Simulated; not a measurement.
# Al_H in AlH3 (Fd-3m), charge +1

One charge state (+1) of a antisite in AlH3 (Fd-3m), run in a cell of 64 host atoms with 1 H taken out and 1 Al put in.

Calculated with an electronic-structure code; plane-wave PAW DFT, PBEsol and r2SCAN; relaxation and single points of a defect supercell at fixed charge in a uniform background.

### Step 1. Starting point

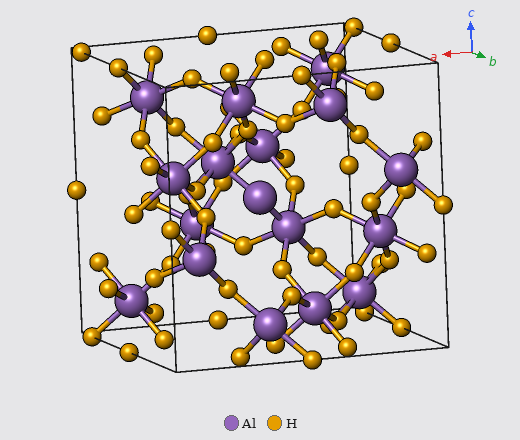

The cell as given, from a free direction (aluminium purple, hydrogen orange). Bonds to atoms that aren't drawn are left out. Some periodic images of atoms are drawn too.

The cell holds 64 atoms: 17 Al and 47 H. Cell: a = 9.021 Å, b = 9.021 Å, c = 9.021 Å, α = 90.0°, β = 90.0°, γ = 90.0°. It derives from AlH3 (space group Fd-3m). Nearest the centre at fractional (0.500, 0.697, 0.500): Al32 at 0.00 Å, Al16 at 1.72 Å, Al6 at 1.72 Å, H58 at 2.36 Å, H48 at 2.36 Å, H42 at 2.36 Å, H64 at 2.36 Å, H20 at 2.51 Å. The cell carries charge +1.

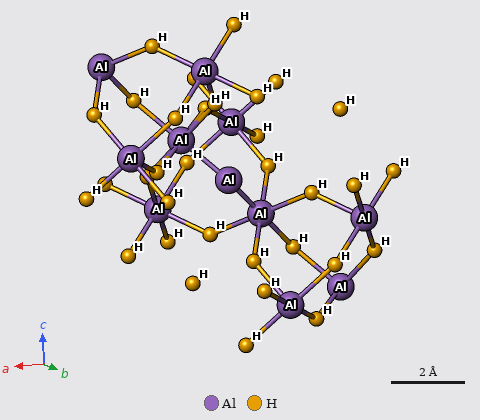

The atoms within 5 Å of the centre. Bonds to atoms that aren't drawn are left out.

Known beforehand: the electronic dielectric constant, 3.61, and the static one, 7.73, from a response run on this crystal (DFPT, PBEsol) at that run's own cell.

The cell's shortest repeat is 9.0 Å.

Spin is on, and the cell's moment is fixed at 1 μB.

### Step 2. Relaxing the atoms, PBEsol

Random displacements of about 0.05 Å break the site symmetry at the start, so that the relaxation can reach a distorted minimum if there is one. Forces are taken at one point at (¼, ¼, ¼). The cell holds 1 electron fewer than the neutral one, with a uniform background that keeps it neutral on the whole. The electron count is odd, so at least one spin is unpaired; this run locks the moment at 1 μB.

File qp1_M1.relax/input.yaml:

```yaml
crystal:
  lattice:
    - [9.02102757, 0.0, 0.0]
    - [0.0, 9.02102757, 0.0]
    - [0.0, 0.0, 9.02102757]
  atoms:
    - { symbol: Al, position: [0.125, 0.375, 0.875] }
    - { symbol: Al, position: [0.125, 0.875, 0.375] }
    - { symbol: Al, position: [0.625, 0.375, 0.375] }
    - { symbol: Al, position: [0.625, 0.875, 0.875] }
    - { symbol: Al, position: [0.375, 0.125, 0.875] }
    - { symbol: Al, position: [0.375, 0.625, 0.375] }
    - { symbol: Al, position: [0.875, 0.125, 0.375] }
    - { symbol: Al, position: [0.875, 0.625, 0.875] }
    - { symbol: Al, position: [0.375, 0.375, 0.625] }
    - { symbol: Al, position: [0.375, 0.875, 0.125] }
    - { symbol: Al, position: [0.875, 0.375, 0.125] }
    - { symbol: Al, position: [0.875, 0.875, 0.625] }
    - { symbol: Al, position: [0.125, 0.125, 0.625] }
    - { symbol: Al, position: [0.125, 0.625, 0.125] }
    - { symbol: Al, position: [0.625, 0.125, 0.125] }
    - { symbol: Al, position: [0.625, 0.625, 0.625] }
    - { symbol: H, position: [0.0, 0.0, 0.30329928] }
    - { symbol: H, position: [0.0, 0.5, 0.80329928] }
    - { symbol: H, position: [0.5, 0.0, 0.80329928] }
    - { symbol: H, position: [0.5, 0.5, 0.30329928] }
    - { symbol: H, position: [0.0, 0.0, 0.69670072] }
    - { symbol: H, position: [0.0, 0.5, 0.19670072] }
    - { symbol: H, position: [0.5, 0.0, 0.19670072] }
    - { symbol: H, position: [0.5, 0.5, 0.69670072] }
    - { symbol: H, position: [0.0, 0.30329928, 0.0] }
    - { symbol: H, position: [0.0, 0.80329928, 0.5] }
    - { symbol: H, position: [0.5, 0.30329928, 0.5] }
    - { symbol: H, position: [0.5, 0.80329928, 0.0] }
    - { symbol: H, position: [0.0, 0.19670072, 0.5] }
    - { symbol: H, position: [0.0, 0.69670072, 0.0] }
    - { symbol: H, position: [0.5, 0.19670072, 0.0] }
    - { symbol: H, position: [0.5, 0.69670072, 0.5] }
    - { symbol: H, position: [0.30329928, 0.0, 0.0] }
    - { symbol: H, position: [0.30329928, 0.5, 0.5] }
    - { symbol: H, position: [0.80329928, 0.0, 0.5] }
    - { symbol: H, position: [0.80329928, 0.5, 0.0] }
    - { symbol: H, position: [0.19670072, 0.0, 0.5] }
    - { symbol: H, position: [0.19670072, 0.5, 0.0] }
    - { symbol: H, position: [0.69670072, 0.0, 0.0] }
    - { symbol: H, position: [0.69670072, 0.5, 0.5] }
    - { symbol: H, position: [0.25, 0.25, 0.94670072] }
    - { symbol: H, position: [0.25, 0.75, 0.44670072] }
    - { symbol: H, position: [0.75, 0.25, 0.44670072] }
    - { symbol: H, position: [0.75, 0.75, 0.94670072] }
    - { symbol: H, position: [0.25, 0.25, 0.55329928] }
    - { symbol: H, position: [0.25, 0.75, 0.05329928] }
    - { symbol: H, position: [0.75, 0.25, 0.05329928] }
    - { symbol: H, position: [0.75, 0.75, 0.55329928] }
    - { symbol: H, position: [0.25, 0.44670072, 0.75] }
    - { symbol: H, position: [0.25, 0.94670072, 0.25] }
    - { symbol: H, position: [0.75, 0.44670072, 0.25] }
    - { symbol: H, position: [0.75, 0.94670072, 0.75] }
    - { symbol: H, position: [0.25, 0.05329928, 0.75] }
    - { symbol: H, position: [0.25, 0.55329928, 0.25] }
    - { symbol: H, position: [0.75, 0.05329928, 0.25] }
    - { symbol: H, position: [0.75, 0.55329928, 0.75] }
    - { symbol: H, position: [0.44670072, 0.25, 0.75] }
    - { symbol: H, position: [0.44670072, 0.75, 0.25] }
    - { symbol: H, position: [0.94670072, 0.25, 0.25] }
    - { symbol: H, position: [0.94670072, 0.75, 0.75] }
    - { symbol: H, position: [0.05329928, 0.25, 0.75] }
    - { symbol: H, position: [0.05329928, 0.75, 0.25] }
    - { symbol: H, position: [0.55329928, 0.25, 0.25] }
    - { symbol: H, position: [0.55329928, 0.75, 0.75] }
  supercell: [1, 1, 1]
  defects: [{ substitution: { at: 31, symbol: Al } }]
total_charge: 1
basis:
  ecutwfc: 420
  xc_grid: 2
hamiltonian:
  xc: pbesol
kpoints:
  mp_grid: { grid: [1, 1, 1], shift: [0.25, 0.25, 0.25] }
magnetization:
  spin_polarized: true
  initial_magnetization: 1
  spin_locking: { lock_magnetization: hard }
scf:
  occupations: { method: fixed }
  max_iter: 80
output:
  forces: true
  charged_corrections: { epsilon: 3.61, static_epsilon: 7.73 }
relax:
  f_tol: 0.02
  max_steps: 80
  random_displacement: { amplitude: 0.05, seed: 3763 }
checkpoint:
  write: "../qp1_M1.relax.run"
  compress: false
  write_wavefunctions: true
  write_every: 100000
```

Launch:

```console
dft run input.yaml --threads 4 --pin off --max-ram 7536MiB --backend cpu --events-out ev --progress --plain --runs-dir out
```

Numbers of over 12 decimals in the logs are rounded to 6 here.

The log of the run:

```text
[... repeated set-up lines and file paths are left out, and long positions are rounded to six places ...]
Engine: dft, aarch64-unknown-linux-gnu
Pseudopotentials: kind: paw
Pseudopotential: Al, paw, valence charge 3, recommended cutoff 420 eV (normal), Al.paw
Pseudopotential: H, paw, valence charge 1, recommended cutoff 420 eV (normal), H.paw
Functional definition: PBEsol
  exchange = pbesol_x
  correlation = pbesol_c
Crystal: 64 atoms, lattice volume = 734.122 Å³
Basis set: ecut = 420 eV, 14363 PW (Γ), exchange–correlation on 128×128×128 points (8 copies of the dense FFT grid, shifted against one another)
Bands: 113, of which v1, the nominal top of the filled ones, is band 49 counted from 1 (48 counted from 0)
Symmetry: 1 space group operations
k-points: 1
Non-local potential: Al, projectors of the file, l = 0: 2, l = 1: 2, l = 2: 1
Non-local potential: H, projectors of the file, l = 0: 2, l = 1: 1
PAW form: soft (Blöchl's): semilocal exchange-correlation on the pseudo side does not see the compensation charge
PAW frozen core: Al, regenerated for the run's functional, and the local potential with it (the file was generated under x = pbe(κ = 0.804, μ = 0.219515), c = pbe(β = 0.066725))
PAW one-centre angular grid: Al, 110 points (default); XC on 64 Gauss nodes
PAW one-centre angular grid: H, 110 points (default); XC on 64 Gauss nodes
Initial density: superposition of atomic densities (chi_scale 0.1, normalization cell, long waves kept (reshape's long-wave potential 0.07 eV rms))
Starting moments: Σ|m| = 1 μB on 64 of 64 sites
Initial wavefunctions: pseudopotential atomic-orbital guess
Functional: x = pbesol(κ = 0.804, μ = 0.123457), c = pbesol(β = 0.046)
SCF iter   1: F=—  HF=-9652.874833 eV  |F-HF|=—  |Δ(HF+E_count)|=         —  Δρ=3.77e-2 (↑3.77e-2 ↓3.74e-2)  dr2=3.65e1  dr2_m=8.05e-2  M=1.000 μB ∫|m|=1.017 μB  β_m=0.30  ethr=3.10e-3  ⟨swp⟩=5.0  Hψ=786  notcnv=0  defer=116
preconditioner: auto → Resta (q_TF=auto, 1.947 Å⁻¹)  ε∞=2.4  [insulator: Δε(μ)=1.278 eV  Ē_g=11.224 eV  n_scr=80 (ndim 8)  ℏωp=13.5 eV  f_vac=0.007  ε∞_Penn≈2.4]
spin=Collinear: Resta preconditioning applied to the charge; magnetization (m = ρ↑ − ρ↓) channel mixes plain (no charge-response kernel on spin).
SCF iter   2: F=—  HF=-9646.073912 eV  |F-HF|=—  |Δ(HF+E_count)|=    6.80e0  Δρ=2.54e-2 (↑2.54e-2 ↓2.52e-2)  dr2=1.76e1  dr2_m=4.33e-2  M=1.000 μB ∫|m|=1.015 μB  β_m=0.63  ethr=3.10e-3  ⟨swp⟩=3.0  Hψ=343  notcnv=0  defer=124
SCF iter   3: F=—  HF=-9639.646485 eV  |F-HF|=—  |Δ(HF+E_count)|=    6.43e0  Δρ=2.19e-3 (↑2.19e-3 ↓2.09e-3)  dr2=1.75e-1  dr2_m=3.76e-4  M=1.000 μB ∫|m|=1.046 μB  β_m=0.79  ethr=3.10e-3  ⟨swp⟩=3.0  Hψ=218  notcnv=0  defer=125
SCF iter   4: F=—  HF=-9639.780761 eV  |F-HF|=—  |Δ(HF+E_count)|=   1.34e-1  Δρ=5.39e-4 (↑5.39e-4 ↓5.34e-4)  dr2=2.27e-2  dr2_m=7.05e-5  M=1.000 μB ∫|m|=1.048 μB  β_m=0.88  ethr=1.80e-4  ⟨swp⟩=3.0  Hψ=335  notcnv=0  defer=125
SCF iter   5: F=—  HF=-9639.818237 eV  |F-HF|=—  |Δ(HF+E_count)|=   3.75e-2  Δρ=1.61e-4 (↑1.61e-4 ↓1.51e-4)  dr2=2.17e-3  dr2_m=6.33e-6  M=1.000 μB ∫|m|=1.051 μB  β_m=0.86  ethr=2.34e-5  ⟨swp⟩=3.0  Hψ=209  notcnv=0  defer=125
SCF iter   6: F=—  HF=-9639.821358 eV  |F-HF|=—  |Δ(HF+E_count)|=   3.12e-3  Δρ=4.93e-5 (↑4.93e-5 ↓4.86e-5)  dr2=9.87e-5  dr2_m=1.96e-7  M=1.000 μB ∫|m|=1.051 μB  β_m=0.93  ethr=2.23e-6  ⟨swp⟩=2.0  Hψ=310  notcnv=0  defer=125
SCF iter   7: F=—  HF=-9639.821803 eV  |F-HF|=—  |Δ(HF+E_count)|=   4.45e-4  Δρ=1.05e-5 (↑1.04e-5 ↓1.05e-5)  dr2=5.46e-6  dr2_m=2.49e-8  M=1.000 μB ∫|m|=1.051 μB  β_m=0.92  ethr=1.03e-8  ⟨swp⟩=5.0  Hψ=574  notcnv=0
SCF iter   8: F=-9639.821819 eV  HF=-9639.821818 eV  |F-HF|=9.53e-7  |Δ(HF+E_count)|=   1.46e-5  Δρ=2.98e-6 (↑2.86e-6 ↓2.98e-6)  dr2=5.93e-7  dr2_m=1.63e-9  M=1.000 μB ∫|m|=1.051 μB  ethr=5.63e-9  ⟨swp⟩=2.0  Hψ=523  notcnv=0
SCF 1 converged in 8 iterations: F = -9639.821819 eV  dr2 = 5.93e-7
  greatest PAW one-centre occupation: 0.719 electrons in one spin orbital (limit 2), on the Al atom at site 31 (counted from 0), in its partial waves of l = 0
relax step   1: F+E_penalty+E_count = -9639.82181880 eV  Δ(F+E_penalty+E_count) = +0.000e0 eV  max|allowed force component| = 1.313e1 eV/Å  Δτ_max = 0.0000 Å  (8 SCF iters, dr2 threshold 1.00e-5 eV, accepted)
[... the SCF cycles and remarks between the steps are left out from here to the last step ...]
relax step   2: F+E_penalty+E_count = -9645.99853129 eV  Δ(F+E_penalty+E_count) = -6.177e0 eV  max|allowed force component| = 5.910e0 eV/Å  Δτ_max = 0.1948 Å  (6 SCF iters, dr2 threshold 1.00e-4 eV, accepted)
relax step   3: F+E_penalty+E_count = -9648.29562958 eV  Δ(F+E_penalty+E_count) = -2.297e0 eV  max|allowed force component| = 4.721e0 eV/Å  Δτ_max = 0.1949 Å  (9 SCF iters, dr2 threshold 1.00e-4 eV, accepted)
relax step   4: F+E_penalty+E_count = -9649.48435225 eV  Δ(F+E_penalty+E_count) = -1.189e0 eV  max|allowed force component| = 3.504e0 eV/Å  Δτ_max = 0.1950 Å  (7 SCF iters, dr2 threshold 1.00e-4 eV, accepted)
relax step   5: F+E_penalty+E_count = -9650.26215227 eV  Δ(F+E_penalty+E_count) = -7.778e-1 eV  max|allowed force component| = 2.199e0 eV/Å  Δτ_max = 0.1967 Å  (6 SCF iters, dr2 threshold 1.00e-4 eV, accepted)
relax step   6: F+E_penalty+E_count = -9650.73311604 eV  Δ(F+E_penalty+E_count) = -4.710e-1 eV  max|allowed force component| = 1.222e0 eV/Å  Δτ_max = 0.1952 Å  (5 SCF iters, dr2 threshold 1.00e-4 eV, accepted)
relax step   7: F+E_penalty+E_count = -9651.02147332 eV  Δ(F+E_penalty+E_count) = -2.884e-1 eV  max|allowed force component| = 7.896e-1 eV/Å  Δτ_max = 0.2000 Å  (6 SCF iters, dr2 threshold 1.00e-4 eV, accepted)
relax step   8: F+E_penalty+E_count = -9651.20785395 eV  Δ(F+E_penalty+E_count) = -1.864e-1 eV  max|allowed force component| = 3.613e-1 eV/Å  Δτ_max = 0.1948 Å  (6 SCF iters, dr2 threshold 1.00e-4 eV, accepted)
relax step   9: F+E_penalty+E_count = -9651.31473778 eV  Δ(F+E_penalty+E_count) = -1.069e-1 eV  max|allowed force component| = 1.605e-1 eV/Å  Δτ_max = 0.2000 Å  (7 SCF iters, dr2 threshold 2.73e-5 eV, accepted)
relax step  10: F+E_penalty+E_count = -9651.35712159 eV  Δ(F+E_penalty+E_count) = -4.238e-2 eV  max|allowed force component| = 8.652e-2 eV/Å  Δτ_max = 0.2000 Å  (7 SCF iters, dr2 threshold 5.08e-6 eV, accepted)
relax step  11: F+E_penalty+E_count = -9651.36207119 eV  Δ(F+E_penalty+E_count) = -4.950e-3 eV  max|allowed force component| = 4.140e-2 eV/Å  Δτ_max = 0.1801 Å  (7 SCF iters, dr2 threshold 1.48e-6 eV, accepted)
SCF iter   1: F=—  HF=-9651.369354 eV  |F-HF|=—  |Δ(HF+E_count)|=         —  Δρ=7.54e-4 (↑7.14e-4 ↓7.54e-4)  dr2=1.27e-2  dr2_m=3.65e-5  M=1.000 μB ∫|m|=1.069 μB  β_m=0.30  ethr=1.23e-4  ⟨swp⟩=5.0  Hψ=427  notcnv=0  defer=124
SCF iter   2: F=—  HF=-9651.367388 eV  |F-HF|=—  |Δ(HF+E_count)|=   1.97e-3  Δρ=5.28e-4 (↑5.01e-4 ↓5.28e-4)  dr2=6.01e-3  dr2_m=1.89e-5  M=1.000 μB ∫|m|=1.069 μB  β_m=0.64  ethr=1.31e-5  ⟨swp⟩=1.0  Hψ=242  notcnv=0  defer=117
SCF iter   3: F=—  HF=-9651.365718 eV  |F-HF|=—  |Δ(HF+E_count)|=   1.67e-3  Δρ=2.84e-5 (↑2.62e-5 ↓2.84e-5)  dr2=2.29e-5  dr2_m=3.95e-7  M=1.000 μB ∫|m|=1.069 μB  β_m=0.71  ethr=6.20e-6  ⟨swp⟩=2.0  Hψ=196  notcnv=0  defer=122
SCF iter   4: F=—  HF=-9651.365906 eV  |F-HF|=—  |Δ(HF+E_count)|=   1.88e-4  Δρ=6.60e-6 (↑6.24e-6 ↓6.60e-6)  dr2=1.41e-6  dr2_m=3.52e-8  M=1.000 μB ∫|m|=1.069 μB  β_m=0.78  ethr=2.36e-8  ⟨swp⟩=2.0  Hψ=195  notcnv=0  defer=112
SCF iter   5: F=—  HF=-9651.365906 eV  |F-HF|=—  |Δ(HF+E_count)|=   7.61e-7  Δρ=1.76e-6 (↑1.74e-6 ↓1.76e-6)  dr2=1.42e-7  dr2_m=3.77e-9  M=1.000 μB ∫|m|=1.069 μB  β_m=0.83  ethr=1.03e-10  ⟨swp⟩=4.5  Hψ=526  notcnv=0
iter 6 did not close the SCF: its close was put off for a magnetic moment that had not settled (scf_convergence_deferred on its scf_iter line)
SCF iter   6: F=-9651.365906 eV  HF=-9651.365906 eV  |F-HF|=1.51e-8  |Δ(HF+E_count)|=   1.39e-7  Δρ=5.00e-7 (↑5.00e-7 ↓4.71e-7)  dr2=1.28e-8  dr2_m=2.35e-10  M=1.000 μB ∫|m|=1.069 μB  β_m=0.91  ethr=1.03e-10  ⟨swp⟩=4.0  Hψ=430  notcnv=0
SCF iter   7: F=-9651.365906 eV  HF=-9651.365906 eV  |F-HF|=8.42e-10  |Δ(HF+E_count)|=   1.83e-8  Δρ=1.19e-7 (↑1.17e-7 ↓1.19e-7)  dr2=1.08e-9  dr2_m=5.52e-12  M=1.000 μB ∫|m|=1.069 μB  ethr=1.32e-11  ⟨swp⟩=1.0  Hψ=445  notcnv=0
SCF 12 converged in 7 iterations: F = -9651.365906 eV  dr2 = 1.08e-9
relax step  12: F+E_penalty+E_count = -9651.36590645 eV  Δ(F+E_penalty+E_count) = -3.835e-3 eV  max|allowed force component| = 1.368e-2 eV/Å  Δτ_max = 0.0581 Å  (7 SCF iters, accepted)
NSCF: frozen V_eff on 1 k-points
the band table was solved once a step of the walk had ended and its energy, with any forces and stress, was formed, with the checks that follow a solve (1731 applications of the Hamiltonian). They found nothing against the state; [...]
SCF converged after 7 iterations
Stability checked in part: among states of this total moment the steps that led to this state did not find it unstable. No probe was made; neither looks for a lower state of another moment (fixed_total_moment; see scf.lower_state_search)
Magnetization: 1.0000 μB (49.0000 up, 48.0000 down)
Absolute magnetization: 1.0753 μB (∫|ρ↑−ρ↓|, with the PAW one-centre terms)
Spin contamination: 0.0040 ħ² per cell (⟨S²⟩ above its minimum at these occupations)
Per-site moments (μB) at R_I (Å): [(0.00103147, 0.705903), (0.0017156, 0.698161), (0.00243588, 0.704120), [... 61 left out ...]
Free energy (F): -9651.365906 eV
Harris-Foulkes:  -9651.365906 eV  (|F-HF|=8.42e-10)
Internal energy: -9651.365906 eV  (E = F + TS)
E sigma→0 (E₀):  -9651.365906 eV
Fermi energy:    1.139562 (↑ 1.139562, ↓ -0.026364) eV
--- Per-component energies (eV) ---
  E_band       = -364.615969
  E_kinetic    = 1040.235486
  E_local      = -1527.218631  (includes V_loc(G=0)·N_el)
  E_nonlocal   = 235.565874
  E_hartree    = 500.943002
  E_xc         = -1076.025017
  E_vxc        = -1024.970477  (∫ρ·V_xc dr)
  E_paw        = -7752.564262  (= ΣΔE_a)
  E_vpaw       = -90.056009  (= ΣTr[D̂ρ^β])
  E_aug_tail   = -0.058191  (compensation charges beyond the density's cutoff)
  E_ewald      = -1072.569531
  E_core_change = 0.325363  (= ΣΔE_core)
  E_smearing   = -0.000000  (= −TS)
  E_closure    = -0.000000  (closes the sum)
  E_deformation_potential = 7.751062  (in the stress; not in F)
  Σ components = -9651.365906   (vs F -9651.365906, Δ=0.00e0)
--- Forces (eV/Å), atoms counted from 1 ---
  atom   1  Al    -0.00337061     0.00067192     0.00460151
  atom   2  Al    -0.00719689    -0.01182140    -0.00643713
  [... 3 atoms left out ...]
  atom   6  Al    -0.00603398    -0.00937754     0.00196567
  [... 9 atoms left out ...]
  atom  16  Al     0.00169786    -0.00432419     0.00002938
  [... 3 atoms left out ...]
  atom  20  H     -0.00562697     0.00157651     0.00274834
  [... 3 atoms left out ...]
  atom  24  H      0.00306036     0.00635605    -0.00413954
  [... 7 atoms left out ...]
  atom  32  Al    -0.00285401     0.00084577    -0.00140280
  [... 1 atom left out ...]
  atom  34  H      0.00423066     0.00362256    -0.00898799
  [... 7 atoms left out ...]
  atom  42  H      0.00611645    -0.00123057     0.00062613
  [... 5 atoms left out ...]
  atom  48  H     -0.00376917     0.00102776    -0.00282239
  [... 9 atoms left out ...]
  atom  58  H      0.00298974    -0.00319477     0.01051409
  [... 5 atoms left out ...]
  atom  64  H     -0.00351247     0.00025867    -0.00660402
  max |Σ_I F_I| component: 7.76e-6 eV/Å
--- Charged-cell corrections in eV (Makov–Payne, q = +1.000 e, ε = 7.730) ---
  F (periodic)     = -9651.365906  (uncorrected; the corrections below are reported, never added to it)
  E_corr1          = +0.292948  (monopole, q²α_M/2εL)
  F Makov-Payne    = -9651.072958  (F + E_corr1; no measured alignment; for a localised charge, not one spread in a band: unchecked)
  no potential alignment in this run, which stands beside a crystal: run the host's input off dft write-host-input, and read the two finished runs by dft place-levels (neither reads a slab, a wire or a sheet, whose cell leaves a vacuum)
--- Band table (eV) ---
  k-point 0 ↑: bands = ["-8.8587", "-8.3130", "-8.1347", "-8.0941", [... 105 left out ...] "9.6886", "9.7014", "9.9311", "9.9365"]
  k-point 0 ↓: bands = ["-8.7960", "-8.2854", "-8.1185", "-8.0436", [... 105 left out ...] "9.7178", "9.7460", "9.9568", "9.9642"]
--- Relaxed structure (12 steps of the walk, 12 accepted, 0 SCFs on fresh bases) ---
  F+E_penalty+E_count = -9651.36590645 eV   max|allowed force component| = 1.368e-2 eV/Å
  atoms:
    - { symbol: Al, position: [0.123486, 0.373977, 0.875354] }
    - { symbol: Al, position: [0.121885, 0.875313, 0.379754] }
    [... 3 atoms left out ...]
    - { symbol: Al, position: [0.369706, 0.593322, 0.370228] }
    [... 9 atoms left out ...]
    - { symbol: Al, position: [0.622173, 0.627553, 0.622844] }
    [... 3 atoms left out ...]
    - { symbol: H, position: [0.501299, 0.487667, 0.292934] }
    [... 3 atoms left out ...]
    - { symbol: H, position: [0.490765, 0.506080, 0.689884] }
    [... 7 atoms left out ...]
    - { symbol: Al, position: [0.453240, 0.867638, 0.453720] }
    [... 1 atom left out ...]
    - { symbol: H, position: [0.292414, 0.487731, 0.501979] }
    [... 7 atoms left out ...]
    - { symbol: H, position: [0.268441, 0.749423, 0.448771] }
    [... 5 atoms left out ...]
    - { symbol: H, position: [0.746393, 0.752294, 0.547412] }
    [... 9 atoms left out ...]
    - { symbol: H, position: [0.448170, 0.749405, 0.268875] }
    [... 5 atoms left out ...]
    - { symbol: H, position: [0.546804, 0.752228, 0.747137] }
```

It took 74 s on 4 threads of Arm Neoverse V1, shared host; peak memory 1.2 GiB.

[end of part 1 of 2]

[Logs are printed without paths, hosts, clocks, repeated set-up lines and the standing remarks that a program may print on its own settings, such as how far it seeks lower states.]

[Hosts, paths, dates, database ids (printed as entryN), source tags and the programs' standing remarks are cut or masked in the printed files.]

[A defect's name tells the site on which it was built; relaxed atoms can leave that site.]

[For some hosts the program warned that the k-mesh of the response run may be too coarse for force constants and the static dielectric constant; such warnings are not shown here.]
